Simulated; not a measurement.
## Single-point calculation of CoO

- system: CoO (2 atoms in the cell)
- method: DFT PBE+U, scalar-relativistic, plane waves, PAW, Ueff = 3.3 eV on Co d, spin-polarised

The structure derives from an entry of the Crystallography Open Database. It belongs to a series of runs on one base structure; here: coarse mesh, to find the state of the open shells. Figures and captions count atoms from 1; the log counts them from 0 in places.

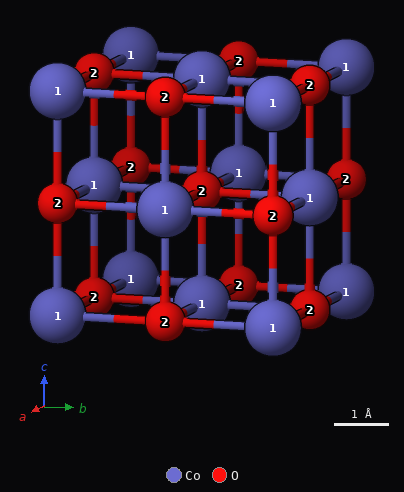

The structure (ball-and-stick view of the cell 4 times as large as that of the calculation, set on its symmetry axes, seen slightly off an axis; atoms are numbered from 1 in the order of the input). An atom can appear more than once, as a periodic image.

### Input file
```yaml
crystal:
  lattice:
    - [0.0, 2.1315016559, 2.1315016559]
    - [2.1315016559, 0.0, 2.1315016559]
    - [2.1315016559, 2.1315016559, 0.0]
  atoms:
    - { symbol: Co, position: [0.0, 0.0, 0.0], spin: 3.0 }
    - { symbol: O, position: [0.5, 0.5, 0.5] }
basis:
  ecutwfc: 420
  ecutrho_ratio: 4
kpoints:
  mp_grid: { grid: [6, 6, 6] }
hamiltonian:
  xc: pbe
  hubbard: { sites: [{ species: Co, l: d, u_eff: 3.3 }] }
scf:
  occupations: { method: gaussian, width: 0.05 }
output:
  forces: true
  stress: true
  eigenvalues: true
  populations: true
  hubbard: { sites: [{ species: Co, l: d }] }
magnetization:
  spin_polarized: true
```

Hardware: 4 threads of Arm Neoverse V1, 24 GiB of memory available, shared host.

Run as:
```bash
dft run input.yaml --threads 4 --pin off --max-ram 9216MiB --backend cpu --events-out ev --progress --plain --runs-dir out
```

### The program's output
```
Co: projections on atomic orbitals take those of the free atom [Ne] 3s2 3p6 3d7 4s2, of charge +0.00 (hamiltonian.pseudopotentials.projection_atoms); the dataset's partial waves leave at most 1.4e-6 of an orbital's norm unspanned inside its sphere
O: projections on atomic orbitals take those of the free atom [He] 2s2 2p4, of charge +0.00 (hamiltonian.pseudopotentials.projection_atoms); the dataset's partial waves leave at most 1.9e-8 of an orbital's norm unspanned inside its sphere
Engine: dft, aarch64-unknown-linux-gnu
Pseudopotentials: kind: paw
Pseudopotential: Co, paw, valence charge 17, recommended cutoff 420 eV (normal), Co.paw
Pseudopotential: O, paw, valence charge 6, recommended cutoff 420 eV (normal), O.paw
Functional definition: PBE
  parameter kappa = 0.804
  parameter beta = 0.06672455060314922
  exchange = pbe_x(kappa = kappa, mu = beta*pi^2/3)
  correlation = pbe_c(beta = beta)
Crystal: 2 atoms, lattice volume = 19.368 Å³
Basis set: ecut = 420 eV, 339 PW (Γ), exchange–correlation on 48×48×48 points (8 copies of the dense FFT grid, shifted against one another)
Bands: 17, of which v1, the nominal top of the filled ones, is band 12 counted from 1 (11 counted from 0)
Symmetry: 48 space group operations
Space group: Fm-3m (ITA 225), of the structure as read, at distance tolerance 2.7e-5 Å
Magnetic group: BNS 225.116 (UNI 1618), of the structure as read, at distance tolerance 2.7e-5 Å
k-points: 16 of 216
Non-local potential: Co, projectors of the file, l = 0: 3, l = 1: 2, l = 2: 3, l = 3: 1
Non-local potential: O, projectors of the file, l = 0: 2, l = 1: 2, l = 2: 1
PAW form: soft (Blöchl's): semilocal exchange-correlation on the pseudo side does not see the compensation charge
PAW one-centre angular grid: Co, 590 points (default); XC on 64 Gauss nodes
PAW one-centre angular grid: O, 110 points (default); XC on 64 Gauss nodes
Initial density: superposition of atomic densities (chi_scale 0.1, normalization cell, long waves kept (reshape's long-wave potential 0.00 eV rms))
Starting moments: Σ|m| = 3 μB on 1 of 2 sites
Initial wavefunctions: pseudopotential atomic-orbital guess
Functional: x = pbe(κ = 0.804, μ = 0.2195149727645171), c = pbe(β = 0.06672455060314922)
SCF iter   1: F=—  HF=-5691.801315 eV  |F-HF|=—  |Δ(HF+E_count)|=         —  Δρ=3.43e-1 (↑9.81e-2 ↓3.43e-1)  dr2=2.75e1  dr2_m=3.48e0  M=1.672 μB ∫|m|=1.672 μB  β_m=0.30  ethr=3.10e-3  ⟨swp⟩=5.6  Hψ=2361  notcnv=0
preconditioner: auto → none  [metal: Δε(μ)=0.021 eV  Ē_g=14.585 eV  σ=0.050 eV  W_gap=0.23  n_scr=8 (ndim 8)  ℏωp=32.7 eV  f_vac=0.000  D(μ)=4.34/eV (n_scr^D=64)  sad-step TF]
SCF iter   2: F=—  HF=-5690.171512 eV  |F-HF|=—  |Δ(HF+E_count)|=    1.63e0  Δρ=1.08e-1 (↑5.97e-2 ↓1.08e-1)  dr2=1.56e0  dr2_m=6.00e-1  M=3.000 μB ∫|m|=3.001 μB  β_m=1.00  ethr=3.10e-3  ⟨swp⟩=3.0  Hψ=1453  notcnv=0  defer=25
SCF iter   3: F=—  HF=-5690.042398 eV  |F-HF|=—  |Δ(HF+E_count)|=   1.29e-1  Δρ=3.64e-2 (↑3.64e-2 ↓3.37e-2)  dr2=3.55e-1  dr2_m=6.28e-3  M=3.000 μB ∫|m|=3.009 μB  β_m=1.00  ethr=3.10e-3  ⟨swp⟩=2.6  Hψ=1187  notcnv=0  defer=19
SCF iter   4: F=—  HF=-5690.279865 eV  |F-HF|=—  |Δ(HF+E_count)|=   2.37e-1  Δρ=1.36e-2 (↑1.08e-2 ↓1.36e-2)  dr2=2.88e-2  dr2_m=6.75e-3  M=2.961 μB ∫|m|=2.973 μB  β_m=0.30  ethr=1.54e-3  ⟨swp⟩=2.2  Hψ=1077  notcnv=0  defer=22
Mixer restart at iter 4: flushing history
spin-set hold released at iteration 4 (site moments contracting): the magnetisation degrees of freedom join the quasi-Newton model from the next iteration; the mixer history was flushed
SCF iter   5: F=—  HF=-5690.417387 eV  |F-HF|=—  |Δ(HF+E_count)|=   1.38e-1  Δρ=1.11e-2 (↑8.97e-3 ↓1.11e-2)  dr2=3.46e-2  dr2_m=1.00e-3  M=3.000 μB ∫|m|=3.014 μB  β_m=0.57  ethr=1.25e-4  ⟨swp⟩=2.5  Hψ=1026  notcnv=0  defer=22
SCF iter   6: F=—  HF=-5690.549066 eV  |F-HF|=—  |Δ(HF+E_count)|=   1.32e-1  Δρ=2.98e-2 (↑1.70e-2 ↓2.98e-2)  dr2=1.38e-1  dr2_m=6.28e-2  M=2.773 μB ∫|m|=2.791 μB  β_m=0.54  ethr=1.25e-4  ⟨swp⟩=2.2  Hψ=1032  notcnv=0  defer=22
SCF iter   7: F=—  HF=-5690.580592 eV  |F-HF|=—  |Δ(HF+E_count)|=   3.15e-2  Δρ=1.47e-2 (↑1.01e-2 ↓1.47e-2)  dr2=2.13e-2  dr2_m=2.23e-2  M=2.773 μB ∫|m|=2.793 μB  β_m=0.77  ethr=1.25e-4  ⟨swp⟩=2.0  Hψ=1092  notcnv=0  defer=22
SCF iter   8: F=—  HF=-5690.584821 eV  |F-HF|=—  |Δ(HF+E_count)|=   4.23e-3  Δρ=1.15e-2 (↑6.68e-3 ↓1.15e-2)  dr2=1.07e-2  dr2_m=1.24e-2  M=2.708 μB ∫|m|=2.726 μB  β_m=0.88  ethr=9.25e-5  ⟨swp⟩=2.1  Hψ=711  notcnv=0  defer=22
SCF iter   9: F=—  HF=-5690.586529 eV  |F-HF|=—  |Δ(HF+E_count)|=   1.71e-3  Δρ=3.37e-3 (↑2.35e-3 ↓3.37e-3)  dr2=2.36e-3  dr2_m=8.43e-4  M=2.704 μB ∫|m|=2.718 μB  β_m=0.89  ethr=4.66e-5  ⟨swp⟩=2.2  Hψ=709  notcnv=0  defer=22
SCF iter  10: F=—  HF=-5690.586269 eV  |F-HF|=—  |Δ(HF+E_count)|=   2.61e-4  Δρ=1.29e-3 (↑1.29e-3 ↓1.15e-3)  dr2=1.72e-4  dr2_m=2.16e-4  M=2.704 μB ∫|m|=2.717 μB  β_m=0.72  ethr=1.02e-5  ⟨swp⟩=2.0  Hψ=705  notcnv=0  defer=22
SCF iter  11: F=—  HF=-5690.586294 eV  |F-HF|=—  |Δ(HF+E_count)|=   2.56e-5  Δρ=2.94e-4 (↑2.40e-4 ↓2.94e-4)  dr2=1.43e-6  dr2_m=1.24e-5  M=2.704 μB ∫|m|=2.717 μB  β_m=0.76  ethr=7.47e-7  ⟨swp⟩=1.6  Hψ=609  notcnv=0  defer=22
SCF iter  12: F=—  HF=-5690.586297 eV  |F-HF|=—  |Δ(HF+E_count)|=   2.69e-6  Δρ=3.35e-5 (↑2.85e-5 ↓3.35e-5)  dr2=2.32e-7  dr2_m=9.86e-8  M=2.704 μB ∫|m|=2.717 μB  β_m=0.86  ethr=6.21e-9  ⟨swp⟩=2.0  Hψ=766  notcnv=0  defer=22
SCF iter  13: F=—  HF=-5690.586297 eV  |F-HF|=—  |Δ(HF+E_count)|=   2.76e-8  Δρ=3.33e-5 (↑1.77e-5 ↓3.33e-5)  dr2=1.45e-7  dr2_m=8.66e-8  M=2.704 μB ∫|m|=2.717 μB  β_m=0.93  ethr=4.35e-10  ⟨swp⟩=6.8  Hψ=2209  notcnv=0
SCF iter  14: F=-5690.586297 eV  HF=-5690.586297 eV  |F-HF|=3.44e-9  |Δ(HF+E_count)|=   4.49e-9  Δρ=5.46e-6 (↑2.52e-6 ↓5.46e-6)  dr2=4.56e-9  dr2_m=2.08e-9  M=2.704 μB ∫|m|=2.717 μB  ethr=4.35e-10  ⟨swp⟩=3.4  Hψ=1611  notcnv=0
SCF 1 converged in 14 iterations: F = -5690.586297 eV  dr2 = 4.56e-9
  greatest PAW one-centre occupation: 1.004 electrons in one spin orbital (limit 2), on the Co atom at site 0 (counted from 0), in its partial waves of l = 1
Symmetry: 12 space group operations
k-points: 32 of 216
Initial density: read from a saved state, or passed on in memory by an earlier SCF of this step, an earlier step, the calling program or the single point that the run made first
Starting moments: Σ|m| = 3 μB on 1 of 2 sites; this step starts from the density that it was given
SCF iter   1: F=—  HF=-5691.164216 eV  |F-HF|=—  |Δ(HF+E_count)|=         —  Δρ=9.61e-2 (↑2.19e-2 ↓9.61e-2)  dr2=4.43e-1  dr2_m=4.67e-1  M=3.000 μB ∫|m|=3.003 μB  ethr=4.35e-6  ⟨swp⟩=1.1  Hψ=7659  notcnv=0
preconditioner: auto → none  [insulator: Δε(μ)=0.974 eV  Ē_g=14.684 eV  σ=0.050 eV  W_gap=1.00  n_scr=8 (ndim 8)  ℏωp=32.7 eV  f_vac=0.000  D(μ)=0.00/eV (n_scr^D=0)  ε∞_Penn≈6.0]
SCF iter   2: F=—  HF=-5691.395470 eV  |F-HF|=—  |Δ(HF+E_count)|=         —  Δρ=4.99e-3 (↑4.99e-3 ↓2.85e-3)  dr2=4.06e-3  dr2_m=8.86e-4  M=3.000 μB ∫|m|=3.007 μB  ethr=4.35e-6  ⟨swp⟩=1.1  Hψ=6452  notcnv=0
SCF iter   3: F=—  HF=-5691.396239 eV  |F-HF|=—  |Δ(HF+E_count)|=   7.69e-4  Δρ=8.13e-4 (↑8.13e-4 ↓6.39e-4)  dr2=1.32e-4  dr2_m=3.15e-6  M=3.000 μB ∫|m|=3.008 μB  ethr=4.35e-6  ⟨swp⟩=1.0  Hψ=3414  notcnv=0
SCF iter   4: F=—  HF=-5691.396162 eV  |F-HF|=—  |Δ(HF+E_count)|=   7.65e-5  Δρ=4.54e-5 (↑3.74e-5 ↓4.54e-5)  dr2=4.64e-7  dr2_m=1.21e-7  M=3.000 μB ∫|m|=3.008 μB  ethr=5.76e-7  ⟨swp⟩=1.0  Hψ=2432  notcnv=0
SCF iter   5: F=-5691.396163 eV  HF=-5691.396163 eV  |F-HF|=2.58e-8  |Δ(HF+E_count)|=   4.67e-7  Δρ=9.48e-6 (↑9.48e-6 ↓4.75e-6)  dr2=1.87e-8  dr2_m=1.27e-9  M=3.000 μB ∫|m|=3.008 μB  ethr=4.35e-10  ⟨swp⟩=1.2  Hψ=3121  notcnv=0
SCF iter   6: F=-5691.396163 eV  HF=-5691.396163 eV  |F-HF|=2.57e-8  |Δ(HF+E_count)|=  2.00e-11  Δρ=9.46e-6 (↑9.46e-6 ↓4.79e-6)  dr2=1.87e-8  dr2_m=1.25e-9  M=3.000 μB ∫|m|=3.008 μB  ethr=8.13e-11  ⟨swp⟩=1.0  Hψ=3431  notcnv=0
SCF 2 converged in 6 iterations: F = -5691.396163 eV  dr2 = 1.87e-8
iter 1 solved again at ethr=9.71e-9 eV; its pass at ethr=3.10e-3 eV (dr2=2.23e-6 eV) is discarded
SCF iter   1: F=—  HF=-5691.396163 eV  |F-HF|=—  |Δ(HF+E_count)|=         —  Δρ=9.38e-6 (↑9.38e-6 ↓4.96e-6)  dr2=1.90e-8  dr2_m=1.18e-9  M=3.000 μB ∫|m|=3.008 μB  β_m=0.30  ethr=9.71e-9  ⟨swp⟩=3.1  Hψ=8098  notcnv=0
preconditioner: auto → none  [insulator: Δε(μ)=1.244 eV  Ē_g=14.765 eV  σ=0.050 eV  W_gap=1.00  n_scr=8 (ndim 8)  ℏωp=32.7 eV  f_vac=0.000  D(μ)=0.00/eV (n_scr^D=0)  ε∞_Penn≈5.9]
SCF iter   2: F=-5691.396163 eV  HF=-5691.396163 eV  |F-HF|=1.16e-9  |Δ(HF+E_count)|=   6.45e-9  Δρ=3.33e-6 (↑2.40e-6 ↓3.33e-6)  dr2=2.35e-9  dr2_m=7.79e-10  M=3.000 μB ∫|m|=3.008 μB  ethr=8.24e-11  ⟨swp⟩=5.5  Hψ=3950  notcnv=0
SCF 3 converged in 2 iterations: F = -5691.396163 eV  dr2 = 2.35e-9
Symmetry: 4 space group operations
k-points: 68 of 216
Initial wavefunctions: those read from a saved state, or passed on in memory by an earlier step or the calling program
iter 1 solved again at ethr=1.02e-11 eV; its pass at ethr=4.35e-6 eV (dr2=2.35e-9 eV) is discarded
SCF iter   1: F=—  HF=-5691.396163 eV  |F-HF|=—  |Δ(HF+E_count)|=         —  Δρ=3.33e-6 (↑2.40e-6 ↓3.33e-6)  dr2=2.35e-9  dr2_m=7.81e-10  M=3.000 μB ∫|m|=3.008 μB  ethr=1.02e-11  ⟨swp⟩=1.0  Hψ=13676  notcnv=0
SCF iter   2: F=—  HF=-5691.396162 eV  |F-HF|=—  |Δ(HF+E_count)|=   3.50e-7  Δρ=4.39e-5 (↑3.31e-5 ↓4.39e-5)  dr2=4.64e-7  dr2_m=4.53e-8  M=3.000 μB ∫|m|=3.008 μB  ethr=4.35e-6  ⟨swp⟩=1.0  Hψ=9942  notcnv=0
SCF iter   3: F=-5691.396163 eV  HF=-5691.396163 eV  |F-HF|=1.68e-8  |Δ(HF+E_count)|=   3.54e-7  Δρ=6.67e-6 (↑5.46e-6 ↓6.67e-6)  dr2=1.74e-8  dr2_m=2.23e-10  M=3.000 μB ∫|m|=3.008 μB  ethr=4.35e-10  ⟨swp⟩=1.1  Hψ=5206  notcnv=0
an SCF along what the orbitals of the run's state read of its open shells (or to have them read: on a GPU, or by another smearing), with 44 of the crystal's symmetry operations given up (68 k-points in place of 16), reached no lower state that the run goes on to. This is no proof of a minimum
SCF converged after 2 iterations
Magnetization: 3.0000 μB (13.0000 up, 10.0000 down)
Absolute magnetization: 3.0060 μB (∫|ρ↑−ρ↓|, with the PAW one-centre terms)
Spin contamination: 0.0032 ħ² per cell (⟨S²⟩ above its minimum at these occupations)
Per-site moments (μB) at R_I (Å): [(2.6002974178741263, 0.8792444330587501), (0.23179474957251392, 0.8792444330587501)]
Free energy (F): -5691.396163 eV
Harris-Foulkes:  -5691.396163 eV  (|F-HF|=1.16e-9)
Internal energy: -5691.396163 eV  (E = F + TS)
E sigma→0 (E₀):  -5691.396163 eV
Fermi energy:    14.085170 eV
--- Per-component energies (eV) ---
  E_band       = -317.721459
  E_kinetic    = 617.296340
  E_local      = -3435.731138  (includes V_loc(G=0)·N_el)
  E_nonlocal   = 514.790881
  E_hartree    = 1409.803171
  E_xc         = -228.820062
  E_vxc        = -294.030774  (∫ρ·V_xc dr)
  E_hubbard    = 0.513904  (on-site DFT+U / exact-exchange correction)
  E_vhub       = -10.988285  (the Hubbard potential's part of the band-sum identity)
  E_paw        = -1677.188974  (= ΣΔE_a)
  E_vpaw       = -528.668129  (= ΣTr[D̂ρ^β])
  E_aug_tail   = 0.002535  (compensation charges beyond the density's cutoff)
  E_ewald      = -2892.062819
  E_smearing   = -0.000000  (= −TS)
  E_closure    = -0.000000  (closes the sum)
  Σ components = -5691.396163   (vs F -5691.396163, Δ=0.00e0)
--- Forces (eV/Å), atoms counted from 1 ---
  atom   1  Co    -0.00000000    -0.00000000    -0.00000000
  atom   2  O      0.00000000    -0.00000000     0.00000000
  max |Σ_I F_I| component: 2.21e-29 eV/Å
--- Stress (GPa, compression-positive) ---
        8.169560      -0.673214      -0.673214
       -0.673214       8.169560      -0.673214
       -0.673214      -0.673214       8.169560
  P = ⅓ Tr σ = 8.1696 GPa (81.696 kbar)
--- Band table (eV; the first three rows and the last of 64) ---
  k-point 0 ↑: bands = ["-83.2996", "-47.0833", "-46.2945", "-46.2945", "-6.0653", "8.0392", "8.6887", "8.6887", "9.3217", "9.3217", "11.0275", "11.0925", "11.0925", "14.7992", "30.4860", "31.5307", "31.9040"]
  k-point 1 ↑: bands = ["-83.2989", "-47.0854", "-46.3030", "-46.2958", "-5.7791", "7.8292", "8.0726", "8.1536", "8.6646", "9.4087", "10.4709", "11.8095", "11.9039", "16.4471", "27.0730", "30.3908", "30.6618"]
  k-point 2 ↑: bands = ["-83.2977", "-47.0897", "-46.3197", "-46.2983", "-5.1366", "6.3363", "7.0878", "7.2213", "8.7212", "9.7681", "10.6724", "12.8956", "13.0022", "18.4160", "24.0334", "27.9823", "28.1936"]
  k-point 31 ↓: bands = ["-80.0201", "-43.5817", "-43.2639", "-43.2639", "-4.3764", "6.5891", "9.7108", "9.7108", "11.7202", "11.7202", "15.8290", "17.5620", "17.5620", "19.2209", "24.1084", "27.6444", "27.6444"]
Occupation matrices written to [file]
--- Löwdin populations: 2 sites ---
  site symbol       q [e]    m [muB]
     0     Co     15.8038     2.6983
     1      O      7.0693     0.2966
  spilling = 0.005518 (of n_electrons = 23.000000)
--- Occupation matrices: 1 shell (run DFT+U table (all-electron-ortho-atomic); ε = 1.31e-2) ---
  Co0 d_3D: site group Oh (m-3m)
  Co0 d_3D up     Tr n = 4.9890  λ = 0.996 0.996 0.998 0.998 0.999  [5× z2 0.20 (T2g 0.60) T2g(0.60)]
  Co0 d_3D dn     Tr n = 2.2935  λ = 0.053 0.132 0.132 0.989 0.989  [xz 0.33 (T2g 1.00) T2g(1.00) | 2× z2 0.48 (Eg 0.96) Eg(0.96) | 2× xz 0.32 (T2g 0.96) T2g(0.96)]
  Tr n, λ and their labels are of the run-group-symmetrised matrices; stabiliser: 12 of 96 elements of G0×{1,Θ} (closed), max defect 2.8e-15 at τ = 2.8e-3
```

### File populations.tsv
```
# site	symbol	l	j	q_up	q_dn
# orbitals = lowdin
# n_electrons = 23.000000
# spilling = 0.005518
# projection_atom_Co: [Ne] 3s2 3p6 3d7 4s2
# projection_atom_O: [He] 2s2 2p4
0	Co	0_3S	-	0.996356	0.996529
0	Co	0_4S	-	0.265576	0.242065
0	Co	1_3P	-	2.999211	2.998796
0	Co	2_3D	-	4.989883	2.315350
1	O	0_2S	-	0.940340	0.902659
1	O	1_2P	-	2.742599	2.483713
```

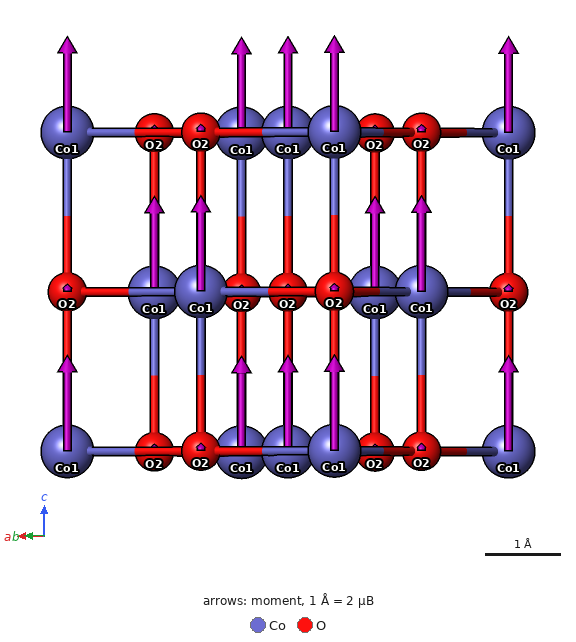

Magnetic moments of the sites as pink arrows (ball-and-stick view of the cell 4 times as large as that of the calculation, set on its symmetry axes, seen at an oblique angle; atoms are numbered from 1 in the order of the input); small moments hardly show. The run is collinear, so the axis drawn is arbitrary. Site moments: Co1 (2.60 μB); O2 (0.23 μB). They are counted near the atoms and needn't add up to the moment of the cell.

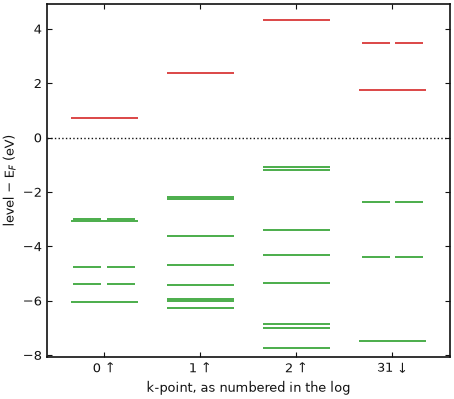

Kohn–Sham levels near the Fermi level (dotted) at the few k-points that the log prints; levels within 0.02 eV of each other stand side by side. Among these points the highest filled and lowest empty levels are 1.80 eV apart; the gap on the full mesh, 1.24 eV, has an edge at a point that isn't printed.

### Key numbers

- outcome: converged
- space group (tolerance 0.01 Å): Fm-3m (225)
- electrons treated: 23
- free energy: −5691.3962 eV
- Fermi energy: 14.085 eV
- gap on the k-point mesh: 1.24 eV
- net moment of the cell: 3.00 μB
- integrated absolute moment: 3.01 μB
- pressure: 8.17 GPa
- largest force (length of the vector): under 0.001 eV/Å
- wall time: 6.2 s (CPU time 21 s)
- peak memory: 0.41 GiB

### Remarks

The cell is under a pressure of 8.2 GPa at this level, so it is not at its equilibrium volume.
